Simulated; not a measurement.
# Pb: 5 runs along one coordinate

System: Pb (1 atom in the cell).
Method: Kohn-Sham DFT of a periodic cell, PBE, built-in PAW, no spin polarisation.

The 5 runs differ only in the geometry, by a strain of the cell at fixed fractional positions. Against run 3, the strain is εxy = η. The structure derives from an entry of the Crystallography Open Database.

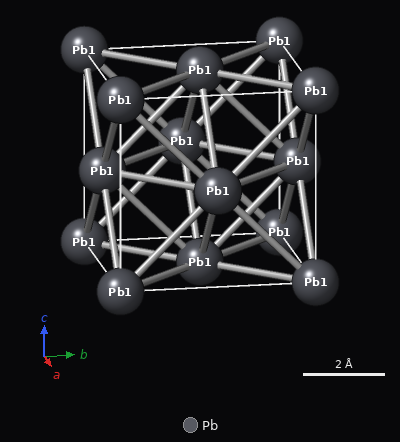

Figure 1. The structure of run 3 (ball-and-stick view of the cell 4 times as large as that of the calculation, set on its symmetry axes, seen slightly off an axis; atoms are numbered from 1 in the order of the input). An atom can appear more than once, as a periodic image.

### Input of run 3
```yaml
crystal:
  lattice:
    - [0.0, 2.47502, 2.47502]
    - [2.47502, 0.0, 2.47502]
    - [2.47502, 2.47502, 0.0]
  atoms:
    - { symbol: Pb, position: [0.0, 0.0, 0.0] }
hamiltonian:
  xc: pbe
  pseudopotentials: { kind: paw }
kpoints:
  mp_grid: { grid: [8, 8, 8] }
scf:
  occupations: { method: fermi_dirac, width: 0.05 }
output:
  forces: true
  stress: true
  eigenvalues: true
```

Command:
```bash
dft run input.yaml --threads 2 --pin off --max-ram 5632MiB --backend cpu --events-out ev --progress --plain --runs-dir out
```

Run 4 differs from it as follows:
```diff
-    - [0.0, 2.47502, 2.47502]
-    - [2.47502, 0.0, 2.47502]
-    - [2.47502, 2.47502, 0.0]
+    - [0.0123751, 2.47502, 2.47502]
+    - [2.47502, 0.0123751, 2.47502]
+    - [2.4873951, 2.4873951, 0.0]
```

### Results, with one run withheld

| run | strain parameter η (%) | free energy per atom, from the lowest run given (meV) | pressure (GPa) |
| --- | --- | --- | --- |
| 1 | −1.0000 | 1.16 | 2.60 |
| 2 | −0.5000 | 0.30 | 2.60 |
| 3 | 0.0000 | 0.00 | 2.60 |
| 4 | 0.5000 | ? | ? |
| 5 | 1.0000 | 1.16 | 2.60 |

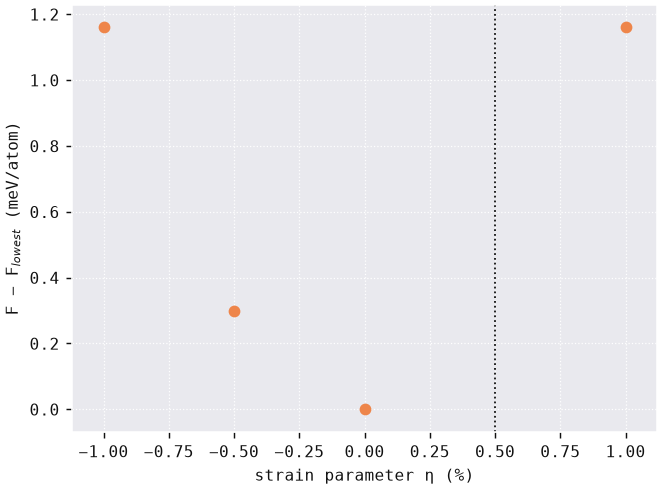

Figure 2. Free energy per atom of the runs given; the dotted line marks run 4.

Fit the runs given and predict run 4.

A quadratic polynomial in the coordinate, fitted to the 4 runs given, misses them by at most 0.01 meV per atom. With x = η + 0.1250, it reads F = 0.022614 − 0.29055 x + 1.1564 x² (meV per atom). At run 4 it gives 0.29 meV per atom, and the run itself gives 0.30. The fit has its minimum at η = 0.0006 %.

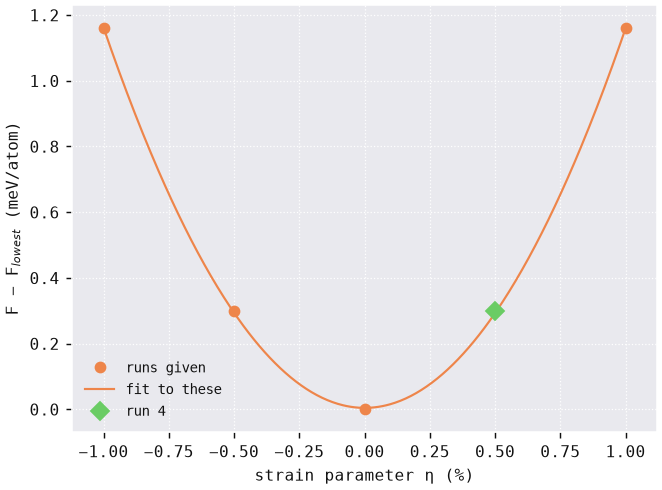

Figure 3. The fit and the withheld run.

### Output, shortened to warnings, some set-up lines, iterations and results (run 4)
```
Basis set: ecut = 420 eV, 601 PW (Γ), exchange–correlation on 48×48×48 points (8 copies of the dense FFT grid, shifted against one another)
Symmetry: 8 space group operations
k-points: 95 of 512
Initial density: superposition of atomic densities (neutral atoms: chi_scale 0, normalization atom), corrected by the library's trained network
[...]
SCF iter   1: F=—  HF=-11906.418547 eV  |F-HF|=—  |Δ(HF+E_count)|=         —  Δρ=7.54e-4  dr2=1.18e-4  ethr=1.77e-3  ⟨swp⟩=6.0  Hψ=7017  notcnv=0
SCF iter   2: F=—  HF=-11906.418157 eV  |F-HF|=—  |Δ(HF+E_count)|=   3.90e-4  Δρ=5.65e-4  dr2=4.71e-5  ethr=8.42e-7  ⟨swp⟩=2.0  Hψ=2489  notcnv=0
SCF iter   3: F=—  HF=-11906.418164 eV  |F-HF|=—  |Δ(HF+E_count)|=   7.08e-6  Δρ=1.41e-4  dr2=3.08e-6  ethr=3.36e-7  ⟨swp⟩=2.4  Hψ=1734  notcnv=0
SCF iter   4: F=—  HF=-11906.418166 eV  |F-HF|=—  |Δ(HF+E_count)|=   2.59e-6  Δρ=2.67e-5  dr2=2.37e-7  ethr=2.20e-8  ⟨swp⟩=2.0  Hψ=1174  notcnv=0
SCF iter   5: F=-11906.418166 eV  HF=-11906.418166 eV  |F-HF|=3.22e-9  |Δ(HF+E_count)|=   9.54e-8  Δρ=3.49e-6  dr2=2.81e-9  ethr=1.69e-9  ⟨swp⟩=2.0  Hψ=1691  notcnv=0
SCF iter   6: F=-11906.418166 eV  HF=-11906.418166 eV  |F-HF|=1.04e-10  |Δ(HF+E_count)|=   1.06e-9  Δρ=4.66e-7  dr2=9.33e-11  ethr=2.01e-11  ⟨swp⟩=2.6  Hψ=4437  notcnv=0
SCF 1 converged in 6 iterations: F = -11906.418166 eV  dr2 = 9.33e-11
SCF converged after 6 iterations
Free energy (F): -11906.418166 eV
Harris-Foulkes:  -11906.418166 eV  (|F-HF|=1.04e-10)
Internal energy: -11906.415425 eV  (E = F + TS)
E sigma→0 (E₀):  -11906.416796 eV
Entropy (-TS):   -0.002741 eV (-2.741 meV/atom)
Fermi energy:    10.936273 eV
--- Per-component energies (eV) ---
  E_band       = -36.671142
  E_kinetic    = 289.132956
  E_local      = -1015.178538  (includes V_loc(G=0)·N_el)
  E_nonlocal   = 349.522304
  E_hartree    = 403.558559
  E_xc         = -220.963004
  E_vxc        = -132.732018  (∫ρ·V_xc dr)
  E_paw        = -10405.430623  (= ΣΔE_a)
  E_vpaw       = -334.532631  (= ΣTr[D̂ρ^β])
  E_aug_tail   = 0.000050  (compensation charges beyond the density's cutoff)
  E_ewald      = -1307.057128
  E_smearing   = -0.002741  (= −TS)
  E_closure    = 0.000000  (closes the sum)
  Σ components = -11906.418166   (vs F -11906.418166, Δ=0.00e0)
--- Forces (eV/Å), atoms counted from 1 ---
  atom   1  Pb     0.00000000     0.00000000     0.00000000
  max |Σ_I F_I| component: 0.00e0 eV/Å
--- Stress (GPa, compression-positive) ---
        2.611271      -0.299111       0.000000
       -0.299111       2.611271       0.000000
        0.000000       0.000000       2.585646
  P = ⅓ Tr σ = 2.6027 GPa (26.027 kbar)
```

Notes: Spin–orbit coupling is left out, which matters for Pb.

Timing: 5 timed runs behind this (PBE single point) took 0.72 to 1.6 s of wall time each (median 1.5 s), on 2 threads of Arm Neoverse N1. The hosts were shared, and the program was a development build.
